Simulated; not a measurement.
# AlF₃H₆OSi₂: single points with varied inputs

How do the results and run time of AlF₃H₆OSi₂ respond when the settings are drawn wide?

Method: the settings change from run to run; program: unnamed code, Gaussian basis.

## Step 1: The molecule

An earlier PBE0-D4 in a triple-zeta def2 set relaxation fixed the geometry.

SMILES `[F][Al-]([F])([F])[O+]([SiH3])[SiH3]`, 13 atoms, charge 0, spin multiplicity 1.

Atoms are counted from 1 here; the program's logs count them from 0.

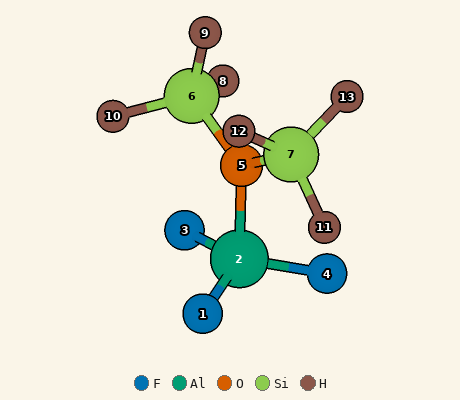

The geometry (fluorine blue, aluminium teal, oxygen orange, silicon green, hydrogen brown); atoms are numbered from 1 in the order of the file.

## Step 2: PBEsol/def2-SVP

This run has charge -1, multiplicity 2, D3(BJ) dispersion.

in.yaml

```yaml
crystal:
  periodic: [false, false, false]
  atoms:
    - {symbol: F, position_ang: [-1.929943, -1.947842, -0.217150]}
    - {symbol: Al, position_ang: [-1.522118, -0.510279, -0.917820]}
    - {symbol: F, position_ang: [-2.380826, 0.835616, -0.451150]}
    - {symbol: F, position_ang: [-1.017118, -0.578947, -2.487562]}
    - {symbol: O, position_ang: [0.053964, -0.007444, 0.018951]}
    - {symbol: Si, position_ang: [-0.015206, 1.472573, 0.883238]}
    - {symbol: Si, position_ang: [1.432328, -1.010968, -0.030869]}
    - {symbol: H, position_ang: [-0.231850, 2.572498, -0.071306]}
    - {symbol: H, position_ang: [1.343849, 1.554516, 1.478266]}
    - {symbol: H, position_ang: [-1.037644, 1.361866, 1.936959]}
    - {symbol: H, position_ang: [1.049018, -2.157411, -0.873951]}
    - {symbol: H, position_ang: [1.741562, -1.402847, 1.360823]}
    - {symbol: H, position_ang: [2.534384, -0.216033, -0.613627]}
basis:
  gaussian: {orbitals: def2-SVP}
total_charge: -1
magnetization: {spin_polarized: true, initial_magnetization: 1}
hamiltonian: {xc: {name: PBEsol}, dispersion: d3bj}
output: {forces: true}
```

Started as:

```sh
dft run in.yaml --threads 4 --pin off --events-out ev --progress --plain --max-ram 11315MiB
```

Log (excerpt; [...] marks lines left out):

```text
Functional definition: PBEsol
  name "PBEsol"
  cite "Perdew et al., Phys. Rev. Lett. 100, 136406 (2008) doi:10.1103/PhysRevLett.100.136406"
  cite "Perdew, Burke & Ernzerhof, Phys. Rev. Lett. 77, 3865 (1996) doi:10.1103/PhysRevLett.77.3865"
  parent pbesol
[...]
1520 factors; their error is unknown
[...]
mean field -32544.88615459 eV, -1196.0025064652 hartree, gradient 3.7e-5 eV, S^2 0.751682; 0 other end points of the search recorded, 0 dependent functions left out
[...]
reference -32544.88620928 eV, -1196.0025084748 hartree; 42, 41 occupied and 98, 99 virtual orbitals, 1520 factors
Total energy: -32545.03992449 eV, -1196.0081574046 hartree
Atom 0 at    -1.929943    -1.947842    -0.217150 Å, force    -0.639228    -1.020462     0.295957 eV/Å
Atom 1 at    -1.522118    -0.510279    -0.917820 Å, force     1.281112     0.326031     0.712192 eV/Å
Atom 2 at    -2.380826     0.835616    -0.451150 Å, force    -0.946719     0.704097     0.043744 eV/Å
Atom 3 at    -1.017118    -0.578947    -2.487562 Å, force    -0.023435    -0.096553    -1.235942 eV/Å
Atom 4 at     0.053964    -0.007444     0.018951 Å, force    -1.397131    -0.419463    -0.815356 eV/Å
Atom 5 at    -0.015206     1.472573     0.883238 Å, force     0.122017     1.214640     0.782290 eV/Å
Atom 6 at     1.432328    -1.010968    -0.030869 Å, force     1.461930    -0.795544     0.107777 eV/Å
Atom 7 at    -0.231850     2.572498    -0.071306 Å, force    -0.082815     0.335519    -0.388082 eV/Å
Atom 8 at     1.343849     1.554516     1.478266 Å, force     0.446355     0.020298     0.190870 eV/Å
Atom 9 at    -1.037644     1.361866     1.936959 Å, force    -0.376521    -0.104518     0.342657 eV/Å
Atom 10 at     1.049018    -2.157411    -0.873951 Å, force    -0.296138    -0.318368    -0.310431 eV/Å
Atom 11 at     1.741562    -1.402847     1.360823 Å, force     0.086516    -0.130378     0.482571 eV/Å
Atom 12 at     2.534384    -0.216033    -0.613627 Å, force     0.364055     0.284701    -0.208247 eV/Å
Dipole moment:    -0.025670     0.039752     0.013530 e Å
```

Wall time 3.4 s (4 threads of Arm Neoverse V2, shared host); peak memory 0.25 GiB.

Largest force 1.671 eV/Å, ⟨S²⟩ 0.752.

## Step 3: SVWN5/aug-cc-pVTZ

in.yaml: that of step 2 with these lines changed.

```diff
@@ -17,6 +17,3 @@
 basis:
-  gaussian: {orbitals: def2-SVP}
-total_charge: -1
-magnetization: {spin_polarized: true, initial_magnetization: 1}
-hamiltonian: {xc: {name: PBEsol}, dispersion: d3bj}
-output: {forces: true}
+  gaussian: {orbitals: aug-cc-pVTZ}
+hamiltonian: {xc: {name: SVWN5}}
```

The command is unchanged.

Log:

```text
Functional definition: SVWN5
  name "SVWN5"
  cite "Dirac, Proc. Camb. Phil. Soc. 26, 376 (1930) doi:10.1017/S0305004100016108"
  cite "Slater, Phys. Rev. 81, 385 (1951) doi:10.1103/PhysRev.81.385"
  cite "Vosko, Wilk & Nusair, Can. J. Phys. 58, 1200 (1980) doi:10.1139/p80-159"
  exchange = slater_x
  correlation = vwn5_c
2241 factors; their error is unknown
mean field evaluation 1: about -32491.2916 eV, gradient 8.9e1 eV
mean field evaluation 2: about -32442.6644 eV, gradient 1.9e2 eV
mean field evaluation 4: about -32502.8582 eV, gradient 1.3e1 eV
mean field evaluation 8: about -32503.1345 eV, gradient 1.6e-1 eV
mean field evaluation 16: about -32503.0910 eV, gradient 1.8e-4 eV
mean field -32503.09097709 eV, -1194.4665620217 hartree, gradient 3.5e-5 eV, S^2 0.000000; 0 other end points of the search recorded, 0 dependent functions left out
reference -32503.09105322 eV, -1194.4665648196 hartree; 41, 41 occupied and 431, 431 virtual orbitals, 2241 factors
Total energy: -32503.09105322 eV, -1194.4665648196 hartree
```

Run time: 5.5 s. Hardware: 4 threads of Arm Neoverse V2, shared host; peak memory 1.3 GiB.

## Step 4: r2SCANh/def2-SVPD

Set apart from the defaults: charge +1, multiplicity 2, D4 dispersion, high accuracy.

in.yaml: that of step 3 with these lines changed.

```diff
@@ -17,3 +17,7 @@
 basis:
-  gaussian: {orbitals: aug-cc-pVTZ}
-hamiltonian: {xc: {name: SVWN5}}
+  gaussian: {orbitals: def2-SVPD}
+total_charge: 1
+magnetization: {spin_polarized: true, initial_magnetization: 1}
+hamiltonian: {xc: {name: r2SCANh}, dispersion: d4}
+accuracy: high
+output: {forces: true}
```

Launched as before.

Log (excerpt; [...] marks lines left out):

```text
Functional definition: r2SCANh
  name "r2SCANh"
  cite "Bursch, Neugebauer, Ehlert & Grimme, J. Chem. Phys. 156, 134105 (2022) doi:10.1063/5.0086040"
  cite "Furness, Kaplan, Ning, Perdew & Sun, J. Phys. Chem. Lett. 11, 8208 (2020) doi:10.1021/acs.jpclett.0c02405"
  cite "Furness, Kaplan, Ning, Perdew & Sun, J. Phys. Chem. Lett. 11, 9248 (2020) doi:10.1021/acs.jpclett.0c03077"
  parent r2scan
[...]
4191 factors; integrals over basis functions are off by at most 3.5e-9 eV
[...]
mean field -32623.33581380 eV, -1198.8854782659 hartree, gradient 7.1e-8 eV, S^2 0.756254; 10 other end points of the search recorded, 0 dependent functions left out
[...]
reference -32623.33581945 eV, -1198.8854784736 hartree; 41, 40 occupied and 171, 172 virtual orbitals, 4191 factors
Total energy: -32623.42154831 eV, -1198.8886289512 hartree
[...]
Atom 3 at    -1.017118    -0.578947    -2.487562 Å, force     0.476187     0.011691    -0.485997 eV/Å
Atom 4 at     0.053964    -0.007444     0.018951 Å, force    -0.360390     0.105947    -0.081262 eV/Å
Atom 5 at    -0.015206     1.472573     0.883238 Å, force     0.932716     0.698249     0.791548 eV/Å
Atom 6 at     1.432328    -1.010968    -0.030869 Å, force     0.502100    -1.548310    -0.727026 eV/Å
Atom 7 at    -0.231850     2.572498    -0.071306 Å, force    -0.401683     0.297862    -0.452195 eV/Å
Atom 8 at     1.343849     1.554516     1.478266 Å, force    -0.053196    -0.079698    -0.068580 eV/Å
Atom 9 at    -1.037644     1.361866     1.936959 Å, force    -0.650365    -0.074598     0.166835 eV/Å
Atom 10 at     1.049018    -2.157411    -0.873951 Å, force    -0.083485     0.047550    -0.005808 eV/Å
Atom 11 at     1.741562    -1.402847     1.360823 Å, force     0.110770     0.153282     0.497134 eV/Å
Atom 12 at     2.534384    -0.216033    -0.613627 Å, force     0.301305     0.438274     0.022505 eV/Å
Dipole moment:     1.440242     0.515719     0.890087 e Å
```

Wall time 2.4 min (4 threads of Arm Neoverse V2, shared host); peak memory 2.3 GiB.

Largest force 1.783 eV/Å, ⟨S²⟩ 0.756.

## Step 5: revPBE/def2-mTZVP

This run has D3(BJ) with three-body dispersion.

in.yaml: that of step 4 with these lines changed.

```diff
@@ -17,7 +17,4 @@
 basis:
-  gaussian: {orbitals: def2-SVPD}
-total_charge: 1
-magnetization: {spin_polarized: true, initial_magnetization: 1}
-hamiltonian: {xc: {name: r2SCANh}, dispersion: d4}
-accuracy: high
+  gaussian: {orbitals: def2-mTZVP}
+hamiltonian: {xc: {name: revPBE}, dispersion: d3bjatm}
 output: {forces: true}
```

The command is unchanged.

Log (excerpt; [...] marks lines left out):

```text
Functional definition: revPBE
  name "revPBE"
  cite "Zhang & Yang, Phys. Rev. Lett. 80, 890 (1998) doi:10.1103/PhysRevLett.80.890"
  cite "Perdew, Burke & Ernzerhof, Phys. Rev. Lett. 77, 3865 (1996) doi:10.1103/PhysRevLett.77.3865"
[...]
1504 factors; their error is unknown
[...]
mean field -32651.98382148 eV, -1199.9382731300 hartree, gradient 3.7e-5 eV, S^2 0.000000; 0 other end points of the search recorded, 0 dependent functions left out
[...]
reference -32651.98389460 eV, -1199.9382758171 hartree; 41, 41 occupied and 124, 124 virtual orbitals, 1504 factors
Total energy: -32652.77002627 eV, -1199.9671656230 hartree
Atom 0 at    -1.929943    -1.947842    -0.217150 Å, force    -0.232328    -0.748947     0.357973 eV/Å
Atom 1 at    -1.522118    -0.510279    -0.917820 Å, force    -0.004963    -0.011022    -0.007904 eV/Å
[...]
Atom 3 at    -1.017118    -0.578947    -2.487562 Å, force     0.243561    -0.034672    -0.826003 eV/Å
Atom 4 at     0.053964    -0.007444     0.018951 Å, force    -0.195193    -0.091757    -0.134157 eV/Å
Atom 5 at    -0.015206     1.472573     0.883238 Å, force     0.000411     0.471654     0.285504 eV/Å
Atom 6 at     1.432328    -1.010968    -0.030869 Å, force     0.462086    -0.316341    -0.005418 eV/Å
Atom 7 at    -0.231850     2.572498    -0.071306 Å, force    -0.019535     0.182543    -0.132035 eV/Å
Atom 8 at     1.343849     1.554516     1.478266 Å, force     0.185541     0.035090     0.095014 eV/Å
Atom 9 at    -1.037644     1.361866     1.936959 Å, force    -0.143370    -0.002373     0.174915 eV/Å
Atom 10 at     1.049018    -2.157411    -0.873951 Å, force    -0.034398    -0.168320    -0.115045 eV/Å
Atom 11 at     1.741562    -1.402847     1.360823 Å, force     0.059925    -0.074264     0.202099 eV/Å
Atom 12 at     2.534384    -0.216033    -0.613627 Å, force     0.177123     0.101507    -0.090014 eV/Å
Dipole moment:     0.903251     0.302162     0.545252 e Å
```

Run time: 2.4 s. Hardware: 4 threads of Arm Neoverse V2, shared host.

Largest force 0.862 eV/Å, dipole 5.27 D.

## Step 6: revPBE/STO-3G

Options: multiplicity 3, D3(BJ) dispersion, the search for lower states set to full.

in.yaml: that of step 5 with these lines changed.

```diff
@@ -17,4 +17,5 @@
 basis:
-  gaussian: {orbitals: def2-mTZVP}
-hamiltonian: {xc: {name: revPBE}, dispersion: d3bjatm}
-output: {forces: true}
+  gaussian: {orbitals: STO-3G}
+magnetization: {spin_polarized: true, initial_magnetization: 2}
+hamiltonian: {xc: {name: revPBE}, dispersion: d3bj}
+scf: {lower_state_search: full}
```

The command is unchanged.

Log (excerpt; [...] marks lines left out):

```text
Functional definition: revPBE
  name "revPBE"
  cite "Zhang & Yang, Phys. Rev. Lett. 80, 890 (1998) doi:10.1103/PhysRevLett.80.890"
  cite "Perdew, Burke & Ernzerhof, Phys. Rev. Lett. 77, 3865 (1996) doi:10.1103/PhysRevLett.77.3865"
[...]
666 factors; integrals over basis functions are off by at most 3.9e-5 eV
[...]
mean field -32229.06368103 eV, -1184.3962446339 hartree, gradient 3.0e-6 eV, S^2 2.001291; 16 other end points of the search recorded, 0 dependent functions left out
reference -32229.06370997 eV, -1184.3962456975 hartree; 42, 40 occupied and 11, 13 virtual orbitals, 666 factors
Total energy: -32229.85065611 eV, -1184.4251654348 hartree
```

It took 11 s on 4 threads of Arm Neoverse V2, shared host.

⟨S²⟩ 2.001.

(Part 1 of 2 ends here.)
